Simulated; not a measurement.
**Run report: TiO₂, single-point calculation**

The run: single-point calculation of TiO₂ (P4₂/mnm, 12 atoms in the cell). Method and program: DFT r2SCAN, scalar-relativistic, plane waves, PAW, no spin polarisation.

The structure derives from a Materials Project entry. It belongs to a series of runs on one base structure; here: band edges sought over the zone.

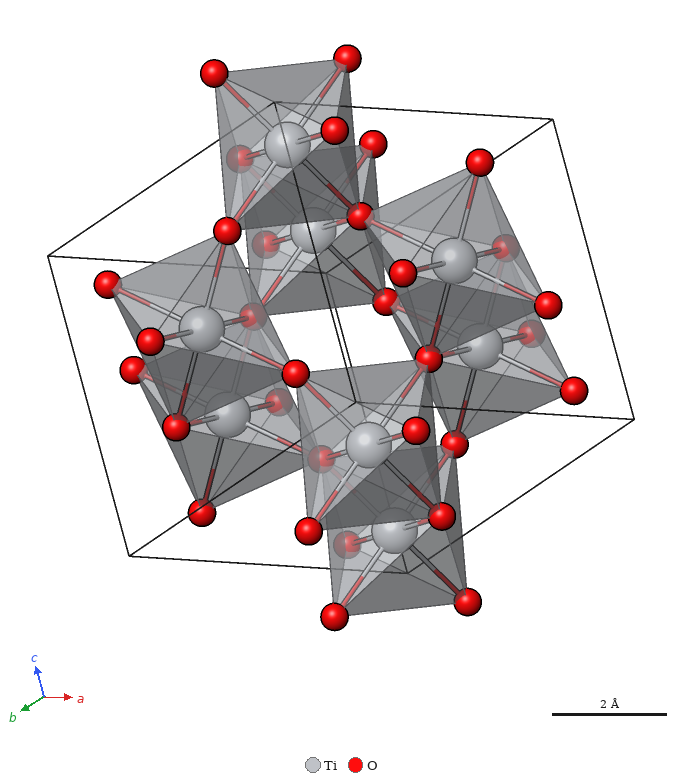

The structure (polyhedral view of the cell of the calculation, seen at an oblique angle; polyhedra are completed across the faces of the cell). An atom can appear more than once, as a periodic image.

**The input**
```yaml
crystal:
  lattice:
    - [4.5964475574, 0.0, -2.9540545233]
    - [-4.5964475574, 0.0, -2.9540545233]
    - [0.0, 4.5964475574, 2.9540545233]
  atoms:
    - { symbol: Ti, position: [0.0, 0.5, 0.5] }
    - { symbol: Ti, position: [0.5, 0.0, 0.5] }
    - { symbol: Ti, position: [0.25, 0.25, 0.0] }
    - { symbol: Ti, position: [0.75, 0.75, 0.0] }
    - { symbol: O, position: [0.945360939, 0.25, 0.695360939] }
    - { symbol: O, position: [0.445360939, 0.75, 0.695360939] }
    - { symbol: O, position: [0.0, 0.195360939, 0.195360939] }
    - { symbol: O, position: [0.5, 0.695360939, 0.195360939] }
    - { symbol: O, position: [0.0, 0.804639061, 0.804639061] }
    - { symbol: O, position: [0.5, 0.304639061, 0.804639061] }
    - { symbol: O, position: [0.554639061, 0.25, 0.304639061] }
    - { symbol: O, position: [0.054639061, 0.75, 0.304639061] }
basis:
  ecutwfc: 500
kpoints:
  mp_grid: { grid: [6, 6, 6] }
  band_path: { path: [VBM, CBM], npoints: 2 }
hamiltonian:
  xc: r2scan
scf:
  occupations: { method: gaussian, width: 0.02 }
output:
  forces: true
  stress: true
  eigenvalues: true
checkpoint:
  read: start.run
  write: ck
  compress: false
  write_wavefunctions: false
  write_every: 100000
```

Run on 2 threads of Arm Neoverse V2, 24 GiB of memory available, shared host.

Command:
```bash
dft run input.yaml --threads 2 --pin off --max-ram 5120MiB --backend cpu --events-out ev --progress --plain --runs-dir out
```

**The program's output**
```
Engine: dft, aarch64-unknown-linux-gnu
Pseudopotentials: kind: paw
Pseudopotential: Ti, paw, valence charge 12, recommended cutoff 500 eV (meta_gga), Ti.paw
Pseudopotential: O, paw, valence charge 6, recommended cutoff 500 eV (meta_gga), O.paw
Functional definition: r2SCAN
  parameter k0 = 0.174
  parameter k1 = 0.065
  parameter a1 = 4.9479
  exchange = r2scan_x(k0 = k0, k1 = k1, a1 = a1)
  correlation = r2scan_c
Crystal: 12 atoms, lattice volume = 124.823 Å³
Basis set: ecut = 500 eV, 3135 PW (Γ), exchange–correlation on 160×160×160 points (64 copies of the dense FFT grid, shifted against one another)
Bands: 60, of which v1, the nominal top of the filled ones, is band 48 counted from 1 (47 counted from 0)
Symmetry: 32 space group operations
Space group: P42/mnm (ITA 136), of the structure as read, at distance tolerance 5.0e-5 Å
k-points: 30 of 216
Non-local potential: Ti, projectors of the file, l = 0: 3, l = 1: 2, l = 2: 3, l = 3: 1
Non-local potential: O, projectors of the file, l = 0: 2, l = 1: 2, l = 2: 1
PAW form: soft (Blöchl's): semilocal exchange-correlation on the pseudo side does not see the compensation charge
PAW frozen core: Ti, regenerated for the run's functional (the file was generated under x = pbe(κ = 0.804, μ = 0.2195149727645171), c = pbe(β = 0.06672455060314922))
PAW frozen core: O, regenerated for the run's functional (the file was generated under x = pbe(κ = 0.804, μ = 0.2195149727645171), c = pbe(β = 0.06672455060314922))
PAW one-centre angular grid: Ti, 590 points (default); XC on 160 Gauss nodes
PAW one-centre angular grid: O, 302 points (default); XC on 160 Gauss nodes
Initial density: read from a saved state, or passed on in memory by an earlier SCF of this step, an earlier step, the calling program or the single point that the run made first
Initial wavefunctions: pseudopotential atomic-orbital guess
Functional: x = r2scan, c = r2scan; τ floored in thin density (d = 2e-4 eV/Å³)
iter 1 solved again at ethr=1.65e-8 eV; its pass at ethr=3.10e-3 eV (dr2=1.59e-5 eV) is discarded
SCF iter   1: F=—  HF=-14585.155915 eV  |F-HF|=—  |Δ(HF+E_count)|=         —  Δρ=7.12e-7  dr2=6.43e-10  dr2_τ=3.55e-11  ethr=1.65e-8  ⟨swp⟩=3.4  Hψ=11869  notcnv=0
eigensolver tolerance schedule: the retry pair's looser diagonalisation over-reported the residual by 24693.67 of it (diagonalisation noise at 0.15 of the residual, at the tolerance the schedule requests for it); recorded, not acted on — ethr = c·dr2/N_el stays at c = 1.0e-1
preconditioner: auto → Resta (q_TF=auto, 2.611 Å⁻¹)  ε∞=7.9  [insulator: Δε(μ)=2.220 eV  Ē_g=10.103 eV  σ=0.020 eV  W_gap=1.00  n_scr=42 (ndim 8)  ℏωp=26.6 eV  f_vac=0.019  D(μ)=0.00/eV (n_scr^D=0)  ε∞_Penn≈7.9]
SCF iter   2: F=-14585.155915 eV  HF=-14585.155915 eV  |F-HF|=6.37e-11  |Δ(HF+E_count)|=   5.62e-9  Δρ=4.96e-7  dr2=3.98e-10  dr2_τ=3.45e-11  ethr=1.00e-12  ⟨swp⟩=6.0  Hψ=6120  notcnv=0
SCF 1 converged in 2 iterations: F = -14585.155915 eV  dr2 = 3.98e-10
  greatest PAW one-centre occupation: 1.000 electrons in one spin orbital (limit 2), on the Ti atom at site 3 (counted from 0), in its partial waves of l = 0
NSCF: frozen V_eff on 30 k-points
NSCF: frozen V_eff on 30 k-points
NSCF: frozen V_eff on 30 k-points
NSCF: frozen V_eff on 30 k-points
NSCF: frozen V_eff on 20 k-points
NSCF: frozen V_eff on 10 k-points
NSCF: frozen V_eff on 3 k-points
NSCF: frozen V_eff on 3 k-points
NSCF: frozen V_eff on 3 k-points
NSCF: frozen V_eff on 3 k-points
SCF converged after 2 iterations
Free energy (F): -14585.155915 eV
Harris-Foulkes:  -14585.155915 eV  (|F-HF|=6.37e-11)
Internal energy: -14585.155915 eV  (E = F + TS)
E sigma→0 (E₀):  -14585.155915 eV
Fermi energy:    9.918520 eV
--- Per-component energies (eV) ---
  E_band       = -881.626701
  E_kinetic    = 2502.269205
  E_local      = -6157.869891  (includes V_loc(G=0)·N_el)
  E_nonlocal   = 383.528684
  E_hartree    = 2340.697372
  E_xc         = -965.873923
  E_vxc        = -1386.537102  (∫ρ·V_xc dr)
  E_paw        = -5494.612150  (= ΣΔE_a)
  E_vpaw       = -995.611831  (= ΣTr[D̂ρ^β])
  E_aug_tail   = 0.009519  (compensation charges beyond the density's cutoff)
  E_vtau       = 91.189334  (kinetic-family band-sum trace: ∫τ·v_τ [+ j·A + Jᵃ·Aᵃ] dr)
  E_ewald      = -7192.035376
  E_core_change = -1.269356  (= ΣΔE_core)
  E_smearing   = -0.000000  (= −TS)
  E_closure    = 0.000000  (closes the sum)
  Σ components = -14585.155915   (vs F -14585.155915, Δ=0.00e0)
--- Forces (eV/Å), atoms counted from 1 ---
  atom   1  Ti    -0.00000000    -0.00000000    -0.00000000
  atom   2  Ti    -0.00000000    -0.00000000    -0.00000000
  atom   3  Ti     0.00000000     0.00000000     0.00000000
  atom   4  Ti     0.00000000     0.00000000     0.00000000
  atom   5  O      0.00262288     0.00262288    -0.00000000
  atom   6  O      0.00262288     0.00262288     0.00000000
  atom   7  O     -0.00262288     0.00262288     0.00000000
  atom   8  O     -0.00262288     0.00262288     0.00000000
  atom   9  O      0.00262288    -0.00262288     0.00000000
  atom  10  O      0.00262288    -0.00262288    -0.00000000
  atom  11  O     -0.00262288    -0.00262288    -0.00000000
  atom  12  O     -0.00262288    -0.00262288     0.00000000
  max |Σ_I F_I| component: 4.34e-18 eV/Å
--- Stress (GPa, compression-positive) ---
        0.018276       0.000000      -0.000000
        0.000000       0.018276      -0.000000
       -0.000000       0.000000      -0.035519
  P = ⅓ Tr σ = 0.0003 GPa (0.003 kbar)
--- Band table (eV; the first three rows and the last of 30) ---
  k-point 0: bands = ["-50.3502", "-50.3327", "-50.3002", "-50.3002", "-25.8240", "-25.8240", "-25.6027", "-25.6027", "-25.4523", "-25.4523", "-25.4291", "-25.4291", "-25.4248", "-25.4248", "-25.3774", "-25.3418", "-10.4398", "-9.2904", "-9.1601", "-9.1601", "-8.8586", "-8.8586", "-8.5314", "-8.5314", "2.9390", "3.3155", "3.8061", "4.0056", "4.0056", "4.1419", "4.1419", "4.8576", "4.8576", "5.1643", "5.1643", "5.9763", "5.9763", "6.1756", "6.1756", "6.7510", "7.4953", "7.4953", "8.0622", "8.1022", "8.1022", "8.3303", "8.3303", "8.8083", "11.0288", "11.3522", "11.5694", "11.6676", "11.6676", "11.7507", "11.7507", "12.3826", "12.3826", "12.4165", "12.4165", "13.5293"]
  k-point 1: bands = ["-50.3490", "-50.3338", "-50.3002", "-50.3002", "-25.8275", "-25.8275", "-25.5933", "-25.5925", "-25.4486", "-25.4486", "-25.4362", "-25.4353", "-25.4286", "-25.4286", "-25.3750", "-25.3442", "-10.3415", "-9.2931", "-9.2385", "-9.2385", "-8.7790", "-8.7790", "-8.6269", "-8.5698", "3.1206", "3.4332", "3.8264", "3.8264", "3.9884", "4.3997", "4.3997", "4.8682", "4.8759", "5.1905", "5.1905", "6.0063", "6.0225", "6.0225", "6.1327", "6.7709", "7.3888", "7.3888", "7.8428", "7.8894", "7.9903", "7.9903", "8.1085", "8.7042", "11.1788", "11.5044", "11.5044", "11.5446", "11.7658", "11.7764", "11.8173", "12.4100", "12.4100", "12.6387", "12.6387", "13.6028"]
  k-point 2: bands = ["-50.3458", "-50.3370", "-50.3002", "-50.3002", "-25.8343", "-25.8343", "-25.5683", "-25.5661", "-25.4648", "-25.4625", "-25.4417", "-25.4417", "-25.4273", "-25.4273", "-25.3685", "-25.3507", "-10.0697", "-9.3870", "-9.3437", "-9.3437", "-8.7822", "-8.6714", "-8.6714", "-8.6673", "3.5134", "3.6979", "3.7013", "3.7013", "4.5798", "4.6356", "4.6356", "4.8941", "4.9080", "5.3308", "5.3308", "5.6751", "5.9116", "6.1587", "6.1587", "6.7736", "6.8729", "7.0623", "7.0623", "7.5043", "7.8001", "7.8001", "7.8861", "8.3946", "11.1990", "11.1990", "11.4771", "11.7548", "12.0209", "12.0911", "12.2103", "12.3996", "12.3996", "12.9531", "12.9531", "13.2319"]
  k-point 29: bands = ["-50.3413", "-50.3413", "-50.3003", "-50.3003", "-25.8249", "-25.8249", "-25.6152", "-25.6152", "-25.4501", "-25.4501", "-25.4277", "-25.4277", "-25.4170", "-25.4170", "-25.3594", "-25.3594", "-9.7848", "-9.7848", "-9.0707", "-9.0707", "-8.9690", "-8.9690", "-8.6557", "-8.6557", "3.1430", "3.1430", "4.1980", "4.1980", "4.7879", "4.7879", "5.0495", "5.0495", "5.1028", "5.1028", "5.8850", "5.8850", "5.9479", "5.9479", "6.4146", "6.4146", "6.5975", "6.5975", "7.3337", "7.3337", "7.4420", "7.4420", "7.6997", "7.6997", "11.0687", "11.0687", "11.6890", "11.6890", "12.1161", "12.1161", "12.3712", "12.3712", "12.8302", "12.8302", "12.9938", "12.9938"]
```

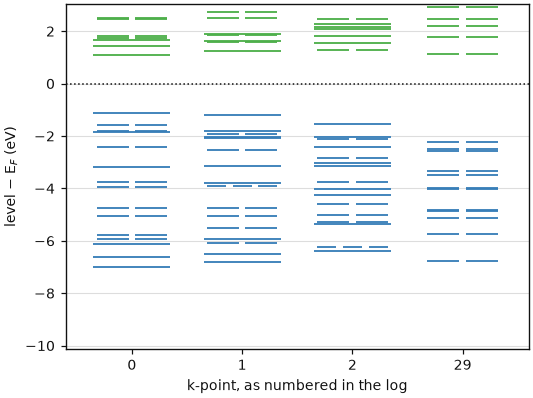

Kohn–Sham levels near the Fermi level (dotted) at the few k-points that the log prints; levels within 0.02 eV of each other stand side by side. Among these points the highest filled and lowest empty levels are 2.22 eV apart, which is the gap on the mesh.

**Results in brief**

- outcome: converged
- space group (tolerance 0.01 Å): P4₂/mnm (136)
- electrons treated: 96
- free energy: −14585.1559 eV
- Fermi energy: 9.919 eV
- gap on the k-point mesh: 2.22 eV
- gap on the band path: 2.22 eV
- pressure: 0.00 GPa
- largest force (length of the vector): 0.004 eV/Å
- wall time: 31 s (CPU time 62 s)
- peak memory: 0.76 GiB
